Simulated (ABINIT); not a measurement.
**TlF: effective mass calculation (part 1 of 2)**

- system: TlF (Fm-3m, 2 atoms in the cell)
- method: Kohn-Sham DFT of a periodic cell, PBEsol, PseudoDojo NC SR PBEsol v0.4 stringent, no spin polarisation (ABINIT 10.8.3)

The structure derives from a Materials Project entry. The geometry was changed: volume scaled by 0.92.

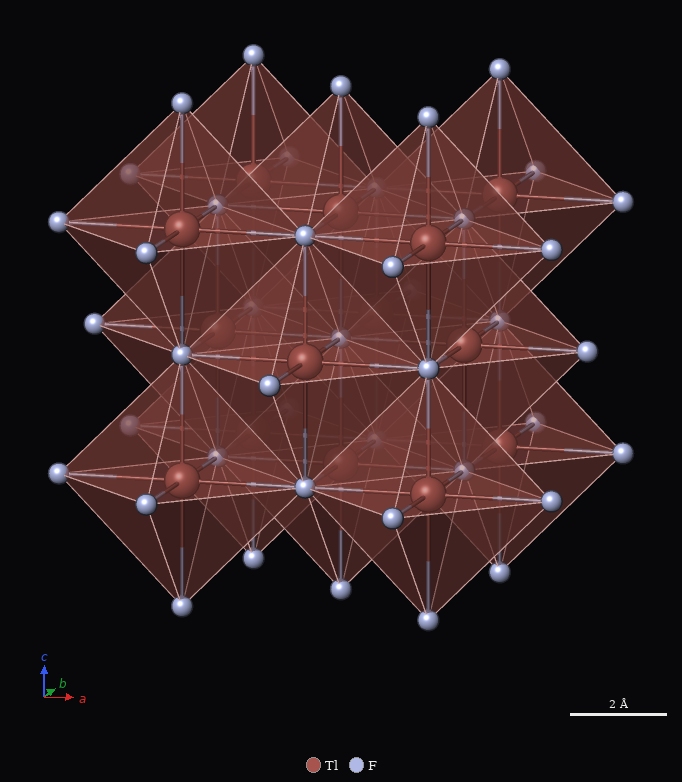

Fig. 1: The input geometry (polyhedral view of the cell 4 times as large as that of the calculation, set on its symmetry axes, seen slightly off an axis; polyhedra are completed across the faces of the cell).

## The input
```
ndtset 3

pp_dirpath "./"
pseudos "Tl.upf, F.upf"

acell 3*1.0
rprim
     0.0000000000     5.0986326424     5.0986326424
     5.0986326424     0.0000000000     5.0986326424
     5.0986326424     5.0986326424     0.0000000000
ntypat 2
znucl 81 9
natom 2
typat 1 2
chkprim 0
chksymtnons 0
tolsym 1.0e-6
xred
            0.0            0.0            0.0
            1/2            1/2            1/2

ecut 38.0

ixc -116133

occopt 1

nstep 80
diemac 6.0

iomode 3
prteig 0
prtebands 0

kptopt1 1
ngkpt1 6 6 6
nshiftk1 1
shiftk1 0.0 0.0 0.0
nband1 14
tolvrs1 1.0e-14
prtden1 1
prtwf1 0

kptopt2 0
nkpt2 1
kpt2
  1/2 0.0 0.0
istwfk2 1*1
nband2 20
getden2 1
kptopt3 0
nkpt3 1
kpt3
  1/2 0.0 0.0
istwfk3 1*1
nband3 20
getden3 1

iscf2 -2
nbdbuf2 2
tolwfr2 1.0e-20
nstep2 200

iscf3 -3
getwfk3 2
rfelfd3 2
rfdir3 1 1 1
nqpt3 1
qpt3 0.0 0.0 0.0
tolwfr3 1.0e-20
nbdbuf3 2
nstep3 200
efmas3 1
efmas_bands3 14 15
efmas_calc_dirs3 1
efmas_n_dirs3 5
efmas_dirs3
  1 0 0
  0 1 0
  0 0 1
  1 1 0
  1 1 1
efmas_ntheta3 40
prtwf3 0
prtden3 0
prtpot3 0
```

Run as:
```bash
abinit run.abi > log 2>&1
```

## Log
```
.Version 10.8.3 of ABINIT
 DATASET    1 : space group Fm -3 m (#225); Bravais cF (face-center cubic)
================================================================================
 Values of the parameters that define the memory need for DATASET  1.
     intxc =       0    ionmov =       0      iscf =       7    lmnmax =       6
     lnmax =       6     mgfft =      45  mpssoang =       3    mqgrid =    3001
     natom =       2  nloc_mem =       1    nspden =       1   nspinor =       1
    nsppol =       1      nsym =      48    n1xccc =    2501    ntypat =       2
    occopt =       1   xclevel =       2
       mpw =        2982          nfft =       91125          nkpt =          16
================================================================================
================================================================================

 DATASET    2 : space group Fm -3 m (#225); Bravais cF (face-center cubic)
================================================================================
 Values of the parameters that define the memory need for DATASET  2.
     intxc =       0    ionmov =       0      iscf =      -2    lmnmax =       6
     lnmax =       6     mgfft =      45  mpssoang =       3    mqgrid =    3001
     natom =       2  nloc_mem =       1    nspden =       1   nspinor =       1
    nsppol =       1      nsym =      48    n1xccc =    2501    ntypat =       2
    occopt =       1   xclevel =       2
       mpw =        2938          nfft =       91125          nkpt =           1
================================================================================
================================================================================

 DATASET    3 : space group Fm -3 m (#225); Bravais cF (face-center cubic)
================================================================================
 Values of the parameters that define the memory need for DATASET  3 (RF).
     intxc =       0      iscf =      -3    lmnmax =      18     lnmax =       6
     mgfft =      45  mpssoang =       3    mqgrid =    3001     natom =       2
  nloc_mem =       1    nspden =       1   nspinor =       1    nsppol =       1
      nsym =      48    n1xccc =    2501    ntypat =       2    occopt =       1
   xclevel =       2
      nfft =       91125          nkpt =           1
================================================================================
================================================================================

--------------------------------------------------------------------------------
------------- Echo of variables that govern the present computation ------------
--------------------------------------------------------------------------------
 -outvars: echo values of preprocessed input variables --------
            acell      1.0000000000E+00  1.0000000000E+00  1.0000000000E+00 Bohr
              amu      2.04383300E+02  1.89984032E+01
          chkprim           0
      chksymtnons           0
           diemac      6.00000000E+00
             ecut      3.80000000E+01 Hartree
           getden1          0
           getden2          1
           getden3          1
           getwfk1          0
           getwfk2          0
           getwfk3          2
             iscf1          7
             iscf2         -2
             iscf3         -3
              ixc     -116133
           jdtset        1    2    3
           kptopt1          1
           kptopt2          0
           kptopt3          0
         kptrlatt        6    0    0      0    6    0      0    0    6
          kptrlen1     4.32633326E+01
          kptrlen2     3.00000000E+01
          kptrlen3     3.00000000E+01
            natom           2
            nband1         14
            nband2         20
            nband3         20
           nbdbuf1          0
           nbdbuf2          2
           nbdbuf3          2
           ndtset           3
            ngfft          45      45      45
             nkpt1         16
             nkpt2          1
             nkpt3          1
             nqpt1          0
             nqpt2          0
             nqpt3          1
            nstep1         80
            nstep2        200
            nstep3        200
             nsym          48
           ntypat           2
        optdriver1          0
        optdriver2          0
        optdriver3          1
           prtden1          1
           prtden2          1
           prtden3          0
        prtebands           0
           prteig           0
            prtwf1          0
            prtwf2          1
            prtwf3          0
           rfelfd1          0
           rfelfd2          0
           rfelfd3          2
            rprim      0.0000000000E+00  5.0986326424E+00  5.0986326424E+00
                       5.0986326424E+00  0.0000000000E+00  5.0986326424E+00
                       5.0986326424E+00  5.0986326424E+00  0.0000000000E+00
           shiftk1     0.00000000E+00  0.00000000E+00  0.00000000E+00
           shiftk2     5.00000000E-01  5.00000000E-01  5.00000000E-01
           shiftk3     5.00000000E-01  5.00000000E-01  5.00000000E-01
          spgroup         225
           tolsym      1.00000000E-06
           tolvrs1     1.00000000E-14
           tolvrs2     0.00000000E+00
           tolvrs3     0.00000000E+00
           tolwfr1     0.00000000E+00
           tolwfr2     1.00000000E-20
           tolwfr3     1.00000000E-20
            typat      1  2
           useylm1          0
           useylm2          0
           useylm3          1
           xangst      0.0000000000E+00  0.0000000000E+00  0.0000000000E+00
                       2.6980801993E+00  2.6980801993E+00  2.6980801993E+00
            xcart      0.0000000000E+00  0.0000000000E+00  0.0000000000E+00
                       5.0986326424E+00  5.0986326424E+00  5.0986326424E+00
             xred      0.0000000000E+00  0.0000000000E+00  0.0000000000E+00
                       5.0000000000E-01  5.0000000000E-01  5.0000000000E-01
            znucl       81.00000    9.00000

================================================================================

 chkinp: Checking input parameters for consistency, jdtset=   1.

 chkinp: Checking input parameters for consistency, jdtset=   2.

 chkinp: Checking input parameters for consistency, jdtset=   3.

================================================================================
== DATASET  1 ==================================================================

--- !DatasetInfo
iteration_state: {dtset: 1, }
dimensions: {natom: 2, nkpt: 16, mband: 14, nsppol: 1, nspinor: 1, nspden: 1, mpw: 2982, }
cutoff_energies: {ecut:  38.0, pawecutdg:  -1.0, }
electrons: {nelect:   2.80000000E+01, charge:   0.00000000E+00, occopt:   1.00000000E+00, tsmear:   1.00000000E-02, }
meta: {optdriver: 0, ionmov: 0, optcell: 0, iscf: 7, paral_kgb: 0, }
...

 Real(R)+Recip(G) space primitive vectors, cartesian coordinates (Bohr,Bohr^-1):
 R(1)=  0.0000000  5.0986326  5.0986326  G(1)= -0.0980655  0.0980655  0.0980655
 R(2)=  5.0986326  0.0000000  5.0986326  G(2)=  0.0980655 -0.0980655  0.0980655
 R(3)=  5.0986326  5.0986326  0.0000000  G(3)=  0.0980655  0.0980655 -0.0980655
 Unit cell volume ucvol=  2.6508867E+02 bohr^3
 Angles (23,13,12)=  6.00000000E+01  6.00000000E+01  6.00000000E+01 degrees

 getcut: wavevector=  0.0000  0.0000  0.0000  ngfft=  45  45  45
         ecut(hartree)=     38.000   => boxcut(ratio)=   2.19901

--- Pseudopotential description ------------------------------------------------
- pspini: atom type   1  psp file is ./Tl.upf
  81.00000  21.00000  180301                  znucl, zion, pspdat
12 -116133 2 -1 2008                          pspcod,pspxc,lmax,lloc,mmax
     nproj     2     2     2

- pspini: atom type   2  psp file is ./F.upf
   9.00000   7.00000  180301                  znucl, zion, pspdat
12 -116133 2 -1 832                           pspcod,pspxc,lmax,lloc,mmax
     nproj     2     2     1

   8.63514364E+02                                ecore*ucvol(ha*bohr**3)
--------------------------------------------------------------------------------

================================================================================

--- !BeginCycle
iteration_state: {dtset: 1, }
solver: {iscf: 7, nstep: 80, nline: 4, wfoptalg: 0, }
tolerances: {tolvrs: 1.00E-14, }
...

     iter   Etot(hartree)      deltaE(h)  residm     vres2
 ETOT  1  -215.45197833584    -2.155E+02 3.806E-01 1.648E+02
 ETOT  2  -216.02597714934    -5.740E-01 1.494E-02 1.213E+02
 ETOT  3  -216.04700262509    -2.103E-02 1.239E-03 8.258E+00
 ETOT  4  -216.04430470270     2.698E-03 2.506E-04 2.263E+01
 ETOT  5  -216.04786479802    -3.560E-03 1.902E-04 2.747E+00
 ETOT  6  -216.04832959892    -4.648E-04 1.152E-05 2.248E-03
 ETOT  7  -216.04833044134    -8.424E-07 1.178E-07 1.207E-03
 ETOT  8  -216.04833061320    -1.719E-07 1.067E-08 8.789E-05
 ETOT  9  -216.04833062932    -1.612E-08 4.593E-10 3.684E-08
 ETOT 10  -216.04833062936    -3.644E-11 2.847E-11 9.875E-09
 ETOT 11  -216.04833062938    -2.129E-11 3.151E-12 1.508E-09
 ETOT 12  -216.04833062938     4.064E-12 1.289E-12 1.057E-11
 ETOT 13  -216.04833062937     1.017E-11 1.506E-13 1.631E-12
 ETOT 14  -216.04833062936     5.400E-12 5.634E-14 1.269E-13
 ETOT 15  -216.04833062936    -2.501E-12 6.754E-15 8.656E-15

 At SCF step   15       vres2   =  8.66E-15 < tolvrs=  1.00E-14 =>converged.

 Cartesian components of stress tensor (hartree/bohr^3)
  sigma(1 1)= -9.45985141E-05  sigma(3 2)=  0.00000000E+00
  sigma(2 2)= -9.45985141E-05  sigma(3 1)=  0.00000000E+00
  sigma(3 3)= -9.45985141E-05  sigma(2 1)=  0.00000000E+00

--- !ResultsGS
iteration_state: {dtset: 1, }
comment   : Summary of ground state results
lattice_vectors:
- [  0.0000000,   5.0986326,   5.0986326, ]
- [  5.0986326,   0.0000000,   5.0986326, ]
- [  5.0986326,   5.0986326,   0.0000000, ]
lattice_lengths: [   7.21056,    7.21056,    7.21056, ]
lattice_angles: [ 60.000,  60.000,  60.000, ] # degrees, (23, 13, 12)
lattice_volume:   2.6508867E+02
convergence: {deltae: -2.501E-12, res2:  8.656E-15, residm:  6.754E-15, diffor: null, }
etotal    :  -2.16048331E+02
entropy   :   0.00000000E+00
fermie    :   2.07941418E-01
cartesian_stress_tensor: # hartree/bohr^3
- [ -9.45985141E-05,   0.00000000E+00,   0.00000000E+00, ]
- [  0.00000000E+00,  -9.45985141E-05,   0.00000000E+00, ]
- [  0.00000000E+00,   0.00000000E+00,  -9.45985141E-05, ]
pressure_GPa:   2.7832E+00
xred      :
- [  0.0000E+00,   0.0000E+00,   0.0000E+00, Tl]
- [  5.0000E-01,   5.0000E-01,   5.0000E-01,  F]
cartesian_forces: # hartree/bohr
- [ -0.00000000E+00,  -0.00000000E+00,  -0.00000000E+00, ]
- [ -0.00000000E+00,  -0.00000000E+00,  -0.00000000E+00, ]
force_length_stats: {min:   0.00000000E+00, max:   0.00000000E+00, mean:   0.00000000E+00, }
...

 Integrated electronic density in atomic spheres:
 ------------------------------------------------
 Atom  Sphere_radius  Integrated_density
    1        2.00000         17.33231266
    2        2.00000          6.95641525
================================================================================

 ----iterations are completed or convergence reached----

 Mean square residual over all n,k,spin=   30.248E-18; max=  67.539E-16
 reduced coordinates (array xred) for    2 atoms
       0.000000000000      0.000000000000      0.000000000000
       0.500000000000      0.500000000000      0.500000000000
 rms dE/dt=  0.0000E+00; max dE/dt=  0.0000E+00; dE/dt below (all hartree)
    1       0.000000000000      0.000000000000      0.000000000000
    2       0.000000000000      0.000000000000      0.000000000000

 cartesian coordinates (angstrom) at end:
    1      0.00000000000000     0.00000000000000     0.00000000000000
    2      2.69808019929382     2.69808019929382     2.69808019929382

 cartesian forces (hartree/bohr) at end:
    1     -0.00000000000000    -0.00000000000000    -0.00000000000000
    2     -0.00000000000000    -0.00000000000000    -0.00000000000000
 frms,max,avg= 0.0000000E+00 0.0000000E+00   0.000E+00  0.000E+00  0.000E+00 h/b

 cartesian forces (eV/Angstrom) at end:
    1     -0.00000000000000    -0.00000000000000    -0.00000000000000
    2     -0.00000000000000    -0.00000000000000    -0.00000000000000
 frms,max,avg= 0.0000000E+00 0.0000000E+00   0.000E+00  0.000E+00  0.000E+00 e/A
 length scales=  1.000000000000  1.000000000000  1.000000000000 bohr
              =  0.529177210544  0.529177210544  0.529177210544 angstroms
 Fermi (or HOMO) energy (hartree) =   0.20794   Average Vxc (hartree)=  -0.38275
 Eigenvalues (hartree) for nkpt=  16  k points:
 kpt#   1, nband= 14, wtk=  0.00463, kpt=  0.0000  0.0000  0.0000 (reduced coord)
  -4.38663   -2.36761   -2.36761   -2.36761   -0.58330   -0.14670   -0.14670   -0.14670
  -0.14143   -0.14143    0.01024    0.09229    0.09229    0.09229
 prteigrs : prtvol=0 or 1, do not print more k-points.

--- !EnergyTerms
iteration_state     : {dtset: 1, }
comment             : Components of total free energy in Hartree
kinetic             :  6.92923365539657E+01
hartree             :  5.62318927273710E+01
xc                  : -4.01705980811666E+01
Ewald energy        : -1.25865308627756E+02
psp_core            :  3.25745484361663E+00
local_psp           : -1.90038534510453E+02
non_local_psp       :  1.12444264650574E+01
total_energy        : -2.16048330629365E+02
total_energy_eV     : -5.87897457255506E+03
band_energy         : -2.48620821521587E+01
...

 Cartesian components of stress tensor (hartree/bohr^3)
  sigma(1 1)= -9.45985141E-05  sigma(3 2)=  0.00000000E+00
  sigma(2 2)= -9.45985141E-05  sigma(3 1)=  0.00000000E+00
  sigma(3 3)= -9.45985141E-05  sigma(2 1)=  0.00000000E+00
```

Run time: the ABINIT run behind this (2 atoms in its input) took 45 s (wall time) on one thread of Arm Neoverse V1. The host was shared with other jobs.
